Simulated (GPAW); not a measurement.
# X-ray absorption near the Se K edge of CaSe beside the emission into the same level

CaSe (space group Fm3̄m, No. 225); a = 5.912 Å. Nearest to the absorbing atom are six Ca at 2.96 Å. GPAW gave the spectrum, with LDA and dipole transitions into the empty bands. The core level stays filled, so the final states are those of the ground state. Each line is drawn as a Gaussian of 2.33 eV full width that widens to 3.5 eV at 25 eV.

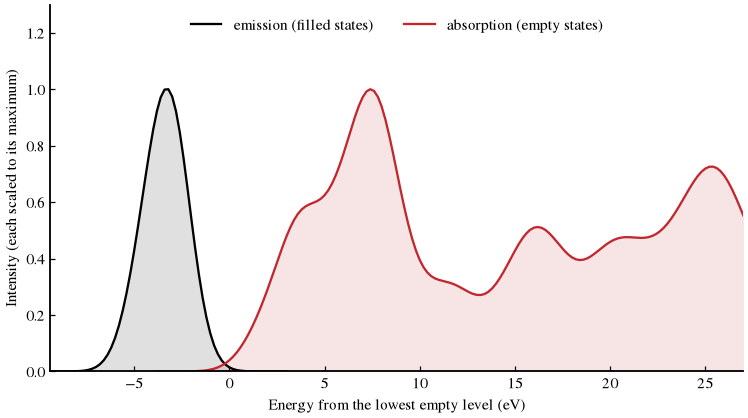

The emission is strongest 3.3 eV below the lowest empty level, the absorption 7.4 eV above it. Between them lies the band gap, 2.4 eV on the mesh used (too small, as usual with LDA). Both parts show the p character at the Se atom: emission that of the filled bands, absorption that of the empty ones. Such bands belong to the neighbours as well. The missing core hole would change the absorption, in the first few eV most of all.

Values given without a source come from calculations.

Run times and hardware (GPAW, LDA, CaSe, 2 atoms, k-mesh 7×7×7, cutoff 430 eV), all on 4 MPI ranks of Arm Neoverse V2, shared host:

| run | spectrum's k-mesh | empty bands | wall time |
| --- | --- | --- | --- |
| SCF | – | – | 3.4 s |
| core-level spectrum | 6×6×6 | 34 | 15 s |
